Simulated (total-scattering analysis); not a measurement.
# Structure factor of glassy 74SiO₂–26MgO (mol %)

The sample is glassy 74SiO₂–26MgO (mol %) at 300 K, 600 atoms in a periodic box. The method: classical molecular dynamics, Morse and Coulomb pair potential with partial charges (Pedone, Malavasi, Menziani, Cormack and Segre, J. Phys. Chem. B 110, 11780 (2006)). The density is 2.91 g/cm³, the mean pressure 5.1 GPa. All curves are averages over 8.4 ps. How it was made: 600 atoms placed at random at 2.35 g/cm³, melted at 4000 K for 8 ps, cooled at 100 K/ps. So fast a quench leaves no time for crystals.

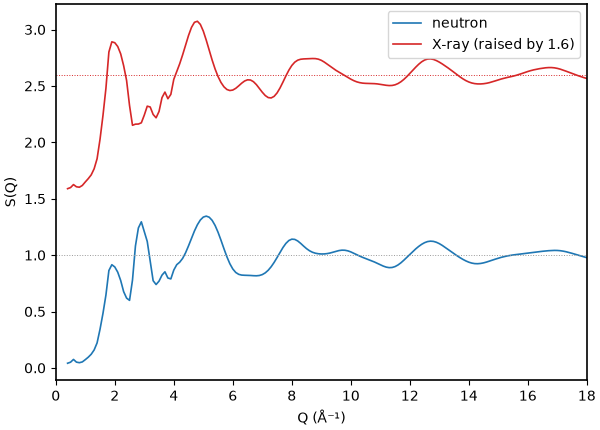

The X-ray curve is highest at Q = 4.78 Å⁻¹ (S ≈ 1.5), the neutron curve at 5.10 Å⁻¹ (S ≈ 1.3). The two differ because they weigh the pairs of atoms differently: Si–Si counts for 14 % with X-rays (at Q = 0, by the numbers of electrons) and 4 % with neutrons, O–O for 26 % and 48 %. A peak at 1.90 Å⁻¹, the first clear one of the X-ray curve, means a repeat length of 2π/1.90 = 3.31 Å.

Values given without a source come from calculations.

Measured cost: 83 s on 1 thread of Intel Xeon Platinum 8488C (Sapphire Rapids), shared host (LAMMPS, dynamics of 30116 steps in all, Mg19Si54O127, 600 atoms).
